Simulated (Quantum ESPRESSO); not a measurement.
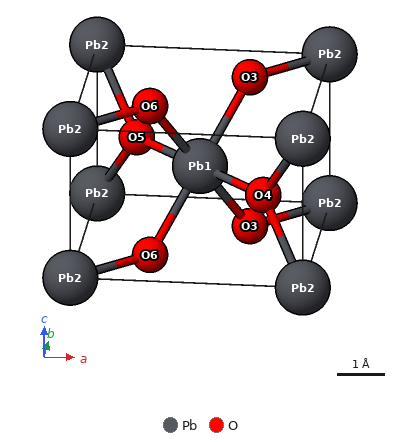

The structure as given in the input (ball-and-stick view of the cell of the calculation, seen at an oblique angle; atoms are numbered from 1 in the order of the input). An atom can appear more than once, as a periodic image.

**Band-structure run, with input and output: PbO$_{2}$ (part 1 of 3)**

- system: PbO$_{2}$ (6 atoms in the cell)
- method: Kohn-Sham DFT of a periodic cell, r2SCAN, SG15 PBE 1.2, no spin polarisation (Quantum ESPRESSO 7.5)

The structure derives from a Materials Project entry.

Input file
```
&CONTROL
  calculation = 'scf'
  prefix = 'pwscf'
  outdir = './tmp'
  pseudo_dir = './pseudo'
  tprnfor = .true.
  tstress = .true.
  disk_io = 'low'
/
&SYSTEM
  ibrav = 0
  celldm(1) = 8
  nat = 6
  ntyp = 2
  ecutwfc = 88
  nbnd = 36
  input_dft = 'r2scan'
  occupations = 'smearing'
  smearing = 'fd'
  degauss = 0.00367493
  nosym = .true.
/
&ELECTRONS
  conv_thr = 1d-08
  electron_maxstep = 120
  mixing_beta = 0.5
/
ATOMIC_SPECIES
Pb   207.2000 Pb_ONCV_PBE-1.2.upf
O     15.9990 O_ONCV_PBE-1.2.upf
CELL_PARAMETERS alat
  1.1798882697245   0.0000000000000   0.0000000000000
  0.0000000000000   1.1798882697245   0.0000000000000
  0.0000000000000   0.0000000000000   0.8052597716233
ATOMIC_POSITIONS crystal
Pb     0.5000000000    0.5000000000    0.5000000000
Pb     0.0000000000    0.0000000000    0.0000000000
O      0.6925710400    0.6925710400    0.0000000000
O      0.8074289600    0.1925710400    0.5000000000
O      0.1925710400    0.8074289600    0.5000000000
O      0.3074289600    0.3074289600    0.0000000000
K_POINTS automatic
5 5 7 0 0 0
```

File bands.in
```
&CONTROL
  calculation = 'bands'
  prefix = 'pwscf'
  outdir = './tmp'
  pseudo_dir = './pseudo'
  disk_io = 'low'
  verbosity = 'high'
/
&SYSTEM
  ibrav = 0
  celldm(1) = 8
  nat = 6
  ntyp = 2
  ecutwfc = 88
  nbnd = 36
  input_dft = 'r2scan'
  occupations = 'smearing'
  smearing = 'fd'
  degauss = 0.00367493
  nosym = .true.
/
&ELECTRONS
  conv_thr = 1d-08
  electron_maxstep = 120
  mixing_beta = 0.5
  diago_full_acc = .true.
  startingwfc = 'random'
/
ATOMIC_SPECIES
Pb   207.2000 Pb_ONCV_PBE-1.2.upf
O     15.9990 O_ONCV_PBE-1.2.upf
CELL_PARAMETERS alat
  1.1798882697245   0.0000000000000   0.0000000000000
  0.0000000000000   1.1798882697245   0.0000000000000
  0.0000000000000   0.0000000000000   0.8052597716233
ATOMIC_POSITIONS crystal
Pb     0.5000000000    0.5000000000    0.5000000000
Pb     0.0000000000    0.0000000000    0.0000000000
O      0.6925710400    0.6925710400    0.0000000000
O      0.8074289600    0.1925710400    0.5000000000
O      0.1925710400    0.8074289600    0.5000000000
O      0.3074289600    0.3074289600    0.0000000000
K_POINTS crystal
60
 0.0000000000  0.0000000000  0.0000000000 1
 0.0000000000  0.1250000000  0.0000000000 1
 0.0000000000  0.2500000000  0.0000000000 1
 0.0000000000  0.3750000000  0.0000000000 1
 0.0000000000  0.5000000000  0.0000000000 1
 0.1250000000  0.5000000000  0.0000000000 1
 0.2500000000  0.5000000000  0.0000000000 1
 0.3750000000  0.5000000000  0.0000000000 1
 0.5000000000  0.5000000000  0.0000000000 1
 0.4285714286  0.4285714286  0.0000000000 1
 0.3571428571  0.3571428571  0.0000000000 1
 0.2857142857  0.2857142857  0.0000000000 1
 0.2142857143  0.2142857143  0.0000000000 1
 0.1428571429  0.1428571429  0.0000000000 1
 0.0714285714  0.0714285714  0.0000000000 1
 0.0000000000  0.0000000000  0.0000000000 1
 0.0000000000  0.0000000000  0.0714285714 1
 0.0000000000  0.0000000000  0.1428571429 1
 0.0000000000  0.0000000000  0.2142857143 1
 0.0000000000  0.0000000000  0.2857142857 1
 0.0000000000  0.0000000000  0.3571428571 1
 0.0000000000  0.0000000000  0.4285714286 1
 0.0000000000  0.0000000000  0.5000000000 1
 0.0000000000  0.1000000000  0.5000000000 1
 0.0000000000  0.2000000000  0.5000000000 1
 0.0000000000  0.3000000000  0.5000000000 1
 0.0000000000  0.4000000000  0.5000000000 1
 0.0000000000  0.5000000000  0.5000000000 1
 0.1000000000  0.5000000000  0.5000000000 1
 0.2000000000  0.5000000000  0.5000000000 1
 0.3000000000  0.5000000000  0.5000000000 1
 0.4000000000  0.5000000000  0.5000000000 1
 0.5000000000  0.5000000000  0.5000000000 1
 0.4375000000  0.4375000000  0.5000000000 1
 0.3750000000  0.3750000000  0.5000000000 1
 0.3125000000  0.3125000000  0.5000000000 1
 0.2500000000  0.2500000000  0.5000000000 1
 0.1875000000  0.1875000000  0.5000000000 1
 0.1250000000  0.1250000000  0.5000000000 1
 0.0625000000  0.0625000000  0.5000000000 1
 0.0000000000  0.0000000000  0.5000000000 1
 0.0000000000  0.5000000000  0.0000000000 1
 0.0000000000  0.5000000000  0.0555555556 1
 0.0000000000  0.5000000000  0.1111111111 1
 0.0000000000  0.5000000000  0.1666666667 1
 0.0000000000  0.5000000000  0.2222222222 1
 0.0000000000  0.5000000000  0.2777777778 1
 0.0000000000  0.5000000000  0.3333333333 1
 0.0000000000  0.5000000000  0.3888888889 1
 0.0000000000  0.5000000000  0.4444444444 1
 0.0000000000  0.5000000000  0.5000000000 1
 0.5000000000  0.5000000000  0.0000000000 1
 0.5000000000  0.5000000000  0.0625000000 1
 0.5000000000  0.5000000000  0.1250000000 1
 0.5000000000  0.5000000000  0.1875000000 1
 0.5000000000  0.5000000000  0.2500000000 1
 0.5000000000  0.5000000000  0.3125000000 1
 0.5000000000  0.5000000000  0.3750000000 1
 0.5000000000  0.5000000000  0.4375000000 1
 0.5000000000  0.5000000000  0.5000000000 1
```

Run as:
```bash
OMP_NUM_THREADS=1 mpirun -n 2 pw.x -nk 2 -in pw.in > pw.out
OMP_NUM_THREADS=1 mpirun -n 2 pw.x -nk 2 -in bands.in > bands.out
```

Output
```
This program is part of the open-source Quantum ESPRESSO suite
     for quantum simulation of materials; please cite
         "P. Giannozzi et al., J. Phys.:Condens. Matter 21 395502 (2009);
         "P. Giannozzi et al., J. Phys.:Condens. Matter 29 465901 (2017);
         "P. Giannozzi et al., J. Chem. Phys. 152 154105 (2020);
          URL
     in publications or presentations arising from this work. More details at

     IMPORTANT: XC functional enforced from input :
     Exchange-correlation= R2SCAN
                           (   0   0   0   0   0 497 498)
     Any further DFT definition will be discarded
     Please, verify this is what you really want

     K-points division:     npool     =       2
     Subspace diagonalization in iterative solution of the eigenvalue problem:
     a serial algorithm will be used

     G-vector sticks info
     --------------------
     sticks:   dense  smooth     PW     G-vecs:    dense   smooth      PW
     Sum        2501    2501    697                64035    64035    9493

     Using Slab Decomposition

     bravais-lattice index     =            0
     lattice parameter (alat)  =       8.0000  a.u.
     unit-cell volume          =     573.9681 (a.u.)^3
     number of atoms/cell      =            6
     number of atomic types    =            2
     number of electrons       =        52.00
     number of Kohn-Sham states=           36
     kinetic-energy cutoff     =      88.0000  Ry
     charge density cutoff     =     352.0000  Ry
     scf convergence threshold =      1.0E-08
     mixing beta               =       0.5000
     number of iterations used =            8  plain     mixing
     Exchange-correlation= R2SCAN
                           (   0   0   0   0   0 497 498)

     celldm(1)=   8.000000  celldm(2)=   0.000000  celldm(3)=   0.000000
     celldm(4)=   0.000000  celldm(5)=   0.000000  celldm(6)=   0.000000

     crystal axes: (cart. coord. in units of alat)
               a(1) = (   1.179888   0.000000   0.000000 )
               a(2) = (   0.000000   1.179888   0.000000 )
               a(3) = (   0.000000   0.000000   0.805260 )

     reciprocal axes: (cart. coord. in units 2 pi/alat)
               b(1) = (  0.847538  0.000000  0.000000 )
               b(2) = (  0.000000  0.847538  0.000000 )
               b(3) = (  0.000000  0.000000  1.241835 )

     PseudoPot. # 1 for Pb read from file:
     Pb_ONCV_PBE-1.2.upf
     Pseudo is Norm-conserving, Zval = 14.0
     Generated using ONCVPSP code by D. R. Hamann
     Using radial grid of  602 points,  8 beta functions with:
                l(1) =   0
                l(2) =   0
                l(3) =   1
                l(4) =   1
                l(5) =   2
                l(6) =   2
                l(7) =   3
                l(8) =   3

     PseudoPot. # 2 for O  read from file:
     O_ONCV_PBE-1.2.upf
     Pseudo is Norm-conserving, Zval =  6.0
     Generated using ONCVPSP code by D. R. Hamann
     Using radial grid of  602 points,  4 beta functions with:
                l(1) =   0
                l(2) =   0
                l(3) =   1
                l(4) =   1

     atomic species   valence    mass     pseudopotential
     Pb               14.00   207.20000     Pb( 1.00)
     O                 6.00    15.99900     O ( 1.00)

     No symmetry found

   Cartesian axes

     site n.     atom                  positions (alat units)
         1        Pb     tau(   1) = (   0.5899441   0.5899441   0.4026299  )
         2        Pb     tau(   2) = (   0.0000000   0.0000000   0.0000000  )
         3        O      tau(   3) = (   0.8171564   0.8171564   0.0000000  )
         4        O      tau(   4) = (   0.9526760   0.2272123   0.4026299  )
         5        O      tau(   5) = (   0.2272123   0.9526760   0.4026299  )
         6        O      tau(   6) = (   0.3627318   0.3627318   0.0000000  )

     number of k points=    88  Fermi-Dirac smearing, width (Ry)=  0.0037
                       cart. coord. in units 2pi/alat
        k(    1) = (   0.0000000   0.0000000   0.0000000), wk =   0.0114286
        k(    2) = (   0.0000000   0.0000000   0.1774050), wk =   0.0228571
        k(    3) = (   0.0000000   0.0000000   0.3548101), wk =   0.0228571
        k(    4) = (   0.0000000   0.0000000   0.5322151), wk =   0.0228571
        k(    5) = (   0.0000000   0.1695076   0.0000000), wk =   0.0228571
        k(    6) = (   0.0000000   0.1695076   0.1774050), wk =   0.0228571
        k(    7) = (   0.0000000   0.1695076   0.3548101), wk =   0.0228571
        k(    8) = (   0.0000000   0.1695076   0.5322151), wk =   0.0228571
        k(    9) = (   0.0000000   0.1695076  -0.5322151), wk =   0.0228571
        k(   10) = (   0.0000000   0.1695076  -0.3548101), wk =   0.0228571
        k(   11) = (   0.0000000   0.1695076  -0.1774050), wk =   0.0228571
        k(   12) = (   0.0000000   0.3390152   0.0000000), wk =   0.0228571
        k(   13) = (   0.0000000   0.3390152   0.1774050), wk =   0.0228571
        k(   14) = (   0.0000000   0.3390152   0.3548101), wk =   0.0228571
        k(   15) = (   0.0000000   0.3390152   0.5322151), wk =   0.0228571
        k(   16) = (   0.0000000   0.3390152  -0.5322151), wk =   0.0228571
        k(   17) = (   0.0000000   0.3390152  -0.3548101), wk =   0.0228571
        k(   18) = (   0.0000000   0.3390152  -0.1774050), wk =   0.0228571
        k(   19) = (   0.1695076   0.0000000   0.0000000), wk =   0.0228571
        k(   20) = (   0.1695076   0.0000000   0.1774050), wk =   0.0228571
        k(   21) = (   0.1695076   0.0000000   0.3548101), wk =   0.0228571
        k(   22) = (   0.1695076   0.0000000   0.5322151), wk =   0.0228571
        k(   23) = (   0.1695076   0.0000000  -0.5322151), wk =   0.0228571
        k(   24) = (   0.1695076   0.0000000  -0.3548101), wk =   0.0228571
        k(   25) = (   0.1695076   0.0000000  -0.1774050), wk =   0.0228571
        k(   26) = (   0.1695076   0.1695076   0.0000000), wk =   0.0228571
        k(   27) = (   0.1695076   0.1695076   0.1774050), wk =   0.0228571
        k(   28) = (   0.1695076   0.1695076   0.3548101), wk =   0.0228571
        k(   29) = (   0.1695076   0.1695076   0.5322151), wk =   0.0228571
        k(   30) = (   0.1695076   0.1695076  -0.5322151), wk =   0.0228571
        k(   31) = (   0.1695076   0.1695076  -0.3548101), wk =   0.0228571
        k(   32) = (   0.1695076   0.1695076  -0.1774050), wk =   0.0228571
        k(   33) = (   0.1695076   0.3390152   0.0000000), wk =   0.0228571
        k(   34) = (   0.1695076   0.3390152   0.1774050), wk =   0.0228571
        k(   35) = (   0.1695076   0.3390152   0.3548101), wk =   0.0228571
        k(   36) = (   0.1695076   0.3390152   0.5322151), wk =   0.0228571
        k(   37) = (   0.1695076   0.3390152  -0.5322151), wk =   0.0228571
        k(   38) = (   0.1695076   0.3390152  -0.3548101), wk =   0.0228571
        k(   39) = (   0.1695076   0.3390152  -0.1774050), wk =   0.0228571
        k(   40) = (   0.1695076  -0.3390152   0.0000000), wk =   0.0228571
        k(   41) = (   0.1695076  -0.3390152   0.1774050), wk =   0.0228571
        k(   42) = (   0.1695076  -0.3390152   0.3548101), wk =   0.0228571
        k(   43) = (   0.1695076  -0.3390152   0.5322151), wk =   0.0228571
        k(   44) = (   0.1695076  -0.3390152  -0.5322151), wk =   0.0228571
        k(   45) = (   0.1695076  -0.3390152  -0.3548101), wk =   0.0228571
        k(   46) = (   0.1695076  -0.3390152  -0.1774050), wk =   0.0228571
        k(   47) = (   0.1695076  -0.1695076   0.0000000), wk =   0.0228571
        k(   48) = (   0.1695076  -0.1695076   0.1774050), wk =   0.0228571
        k(   49) = (   0.1695076  -0.1695076   0.3548101), wk =   0.0228571
        k(   50) = (   0.1695076  -0.1695076   0.5322151), wk =   0.0228571
        k(   51) = (   0.1695076  -0.1695076  -0.5322151), wk =   0.0228571
        k(   52) = (   0.1695076  -0.1695076  -0.3548101), wk =   0.0228571
        k(   53) = (   0.1695076  -0.1695076  -0.1774050), wk =   0.0228571
        k(   54) = (   0.3390152   0.0000000   0.0000000), wk =   0.0228571
        k(   55) = (   0.3390152   0.0000000   0.1774050), wk =   0.0228571
        k(   56) = (   0.3390152   0.0000000   0.3548101), wk =   0.0228571
        k(   57) = (   0.3390152   0.0000000   0.5322151), wk =   0.0228571
        k(   58) = (   0.3390152   0.0000000  -0.5322151), wk =   0.0228571
        k(   59) = (   0.3390152   0.0000000  -0.3548101), wk =   0.0228571
        k(   60) = (   0.3390152   0.0000000  -0.1774050), wk =   0.0228571
        k(   61) = (   0.3390152   0.1695076   0.0000000), wk =   0.0228571
        k(   62) = (   0.3390152   0.1695076   0.1774050), wk =   0.0228571
        k(   63) = (   0.3390152   0.1695076   0.3548101), wk =   0.0228571
        k(   64) = (   0.3390152   0.1695076   0.5322151), wk =   0.0228571
        k(   65) = (   0.3390152   0.1695076  -0.5322151), wk =   0.0228571
        k(   66) = (   0.3390152   0.1695076  -0.3548101), wk =   0.0228571
        k(   67) = (   0.3390152   0.1695076  -0.1774050), wk =   0.0228571
        k(   68) = (   0.3390152   0.3390152   0.0000000), wk =   0.0228571
        k(   69) = (   0.3390152   0.3390152   0.1774050), wk =   0.0228571
        k(   70) = (   0.3390152   0.3390152   0.3548101), wk =   0.0228571
        k(   71) = (   0.3390152   0.3390152   0.5322151), wk =   0.0228571
        k(   72) = (   0.3390152   0.3390152  -0.5322151), wk =   0.0228571
        k(   73) = (   0.3390152   0.3390152  -0.3548101), wk =   0.0228571
        k(   74) = (   0.3390152   0.3390152  -0.1774050), wk =   0.0228571
        k(   75) = (   0.3390152  -0.3390152   0.0000000), wk =   0.0228571
        k(   76) = (   0.3390152  -0.3390152   0.1774050), wk =   0.0228571
        k(   77) = (   0.3390152  -0.3390152   0.3548101), wk =   0.0228571
        k(   78) = (   0.3390152  -0.3390152   0.5322151), wk =   0.0228571
        k(   79) = (   0.3390152  -0.3390152  -0.5322151), wk =   0.0228571
        k(   80) = (   0.3390152  -0.3390152  -0.3548101), wk =   0.0228571
        k(   81) = (   0.3390152  -0.3390152  -0.1774050), wk =   0.0228571
        k(   82) = (   0.3390152  -0.1695076   0.0000000), wk =   0.0228571
        k(   83) = (   0.3390152  -0.1695076   0.1774050), wk =   0.0228571
        k(   84) = (   0.3390152  -0.1695076   0.3548101), wk =   0.0228571
        k(   85) = (   0.3390152  -0.1695076   0.5322151), wk =   0.0228571
        k(   86) = (   0.3390152  -0.1695076  -0.5322151), wk =   0.0228571
        k(   87) = (   0.3390152  -0.1695076  -0.3548101), wk =   0.0228571
        k(   88) = (   0.3390152  -0.1695076  -0.1774050), wk =   0.0228571

     Dense  grid:    64035 G-vectors     FFT dimensions: (  60,  60,  40)

     WARNING: libxc functional with ID  497 depends
      on external parameters: check the user_guide of
      QE if you need to modify them or to check their
      default values.

     WARNING: libxc functional with ID  498 depends
      on external parameters: check the user_guide of
      QE if you need to modify them or to check their
      default values.

     Initial potential from superposition of free atoms

     starting charge      51.7921, renormalised to      52.0000
     Starting wfcs are random

     Self-consistent Calculation

     iteration #  1     ecut=    88.00 Ry     beta= 0.50
     Davidson diagonalization with overlap
     ethr =  1.00E-02,  avg # of iterations =  9.8

     total energy              =    -351.45863833 Ry
     estimated scf accuracy    <      70.68339879 Ry

     iteration #  2     ecut=    88.00 Ry     beta= 0.50
     Davidson diagonalization with overlap
     ethr =  1.00E-02,  avg # of iterations =  1.0

     total energy              =    -351.93164681 Ry
     estimated scf accuracy    <      12.94023973 Ry

     iteration #  3     ecut=    88.00 Ry     beta= 0.50
     Davidson diagonalization with overlap
     ethr =  1.00E-02,  avg # of iterations =  1.0

     total energy              =    -352.00139653 Ry
     estimated scf accuracy    <       2.68135040 Ry

     iteration #  4     ecut=    88.00 Ry     beta= 0.50
     Davidson diagonalization with overlap
     ethr =  5.16E-03,  avg # of iterations =  1.0

     total energy              =    -352.02646224 Ry
     estimated scf accuracy    <       0.00726144 Ry

     iteration #  5     ecut=    88.00 Ry     beta= 0.50
     Davidson diagonalization with overlap
     ethr =  1.40E-05,  avg # of iterations =  4.1

     total energy              =    -352.02715549 Ry
     estimated scf accuracy    <       0.00135957 Ry

     iteration #  6     ecut=    88.00 Ry     beta= 0.50
     Davidson diagonalization with overlap
     ethr =  2.61E-06,  avg # of iterations =  3.2

     total energy              =    -352.02717304 Ry
     estimated scf accuracy    <       0.00067681 Ry

     iteration #  7     ecut=    88.00 Ry     beta= 0.50
     Davidson diagonalization with overlap
     ethr =  1.30E-06,  avg # of iterations =  1.0

     total energy              =    -352.02718014 Ry
     estimated scf accuracy    <       0.00023671 Ry

     iteration #  8     ecut=    88.00 Ry     beta= 0.50
     Davidson diagonalization with overlap
     ethr =  4.55E-07,  avg # of iterations =  1.0

     total energy              =    -352.02718412 Ry
     estimated scf accuracy    <       0.00000221 Ry

     iteration #  9     ecut=    88.00 Ry     beta= 0.50
     Davidson diagonalization with overlap
     ethr =  4.25E-09,  avg # of iterations =  1.8

     total energy              =    -352.02718422 Ry
     estimated scf accuracy    <       0.00000034 Ry

     iteration # 10     ecut=    88.00 Ry     beta= 0.50
     Davidson diagonalization with overlap
     ethr =  6.55E-10,  avg # of iterations =  1.0

     total energy              =    -352.02718423 Ry
     estimated scf accuracy    <       0.00000007 Ry

     iteration # 11     ecut=    88.00 Ry     beta= 0.50
     Davidson diagonalization with overlap
     ethr =  1.43E-10,  avg # of iterations =  1.0

     total energy              =    -352.02718424 Ry
     estimated scf accuracy    <       0.00000002 Ry

     iteration # 12     ecut=    88.00 Ry     beta= 0.50
     Davidson diagonalization with overlap
     ethr =  4.69E-11,  avg # of iterations =  1.0

     End of self-consistent calculation

          k = 0.0000 0.0000 0.0000 (  7935 PWs)   bands (ev):

   -10.9609 -10.5953  -9.3324  -9.3324  -6.9792  -6.7017  -6.7017  -6.6894
    -6.4534  -6.3497  -6.2879  -6.2841  -6.2841  -4.6021   0.0555   5.0003
     5.0622   5.0622   6.1501   6.3406   6.5995   7.7618   7.7618   7.8589
     7.8981   7.8981   8.4352  12.7236  14.7027  14.7027  18.5650  18.7797
    19.9730  19.9730  21.0385  21.4173

          k = 0.0000 0.0000 0.1774 (  7983 PWs)   bands (ev):
```

Time and hardware: the r2SCAN band structure behind this (6 atoms in its input) took 17 min on 2 MPI ranks of Intel Xeon Platinum 8259CL (Skylake/Cascade Lake). The host was shared with other jobs.
